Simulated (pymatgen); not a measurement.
# CaNiBN seen with X-rays and with neutrons

CaNiBN in the tetragonal space group P4/nmm, with a = 3.535 Å and c = 7.624 Å (computed by DFT). Both patterns were computed from this one structure by kinematic theory, for Mo Kα₁ radiation (0.7093 Å) and neutrons of 1.622 Å (nuclear scattering alone). The axis Q = 4π sin θ/λ doesn’t depend on the wavelength, so lines of the same planes stand at the same place.

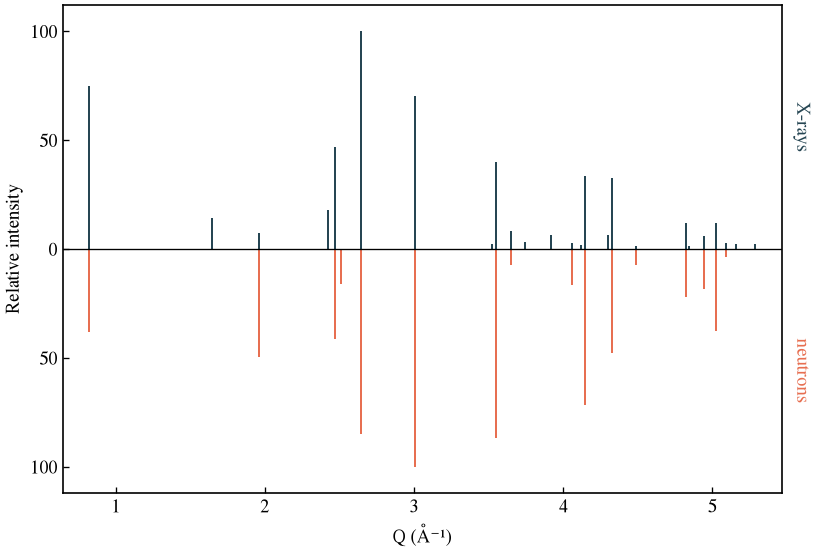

In the range that both cover, (111) (d = 2.375 Å) is the strongest line with X-rays and (112) (d = 2.091 Å) with neutrons. (200) goes from 40 % with X-rays to 87 % with neutrons. (001) goes from 75 % with X-rays to 38 % with neutrons. X-rays scatter from electrons, so Ni with 28 of them outweighs B with 5, and the atoms' scattering falls off towards high Q. Neutrons scatter from nuclei, without such a fall-off, and with scattering lengths that have nothing to do with the number of electrons: 10.3 fm for Ni, 4.7 fm for Ca, 9.4 fm for N and 5.3 fm for B. The X-ray pattern was computed with the atoms at rest, the neutron pattern with B factors of 1.3 to 2.4 Å². Both patterns are scaled to their strongest line in the range shown, and some weak lines are left out. The run says nothing on whether this crystal structure is the stable one.

Measured cost of the runs behind these results (pymatgen, CaNiBN), all on 1 thread of Arm Neoverse V2, shared host:

| run | wall time |
| --- | --- |
| X-ray powder pattern | 1.3 s |
| neutron powder pattern | 1.3 s |
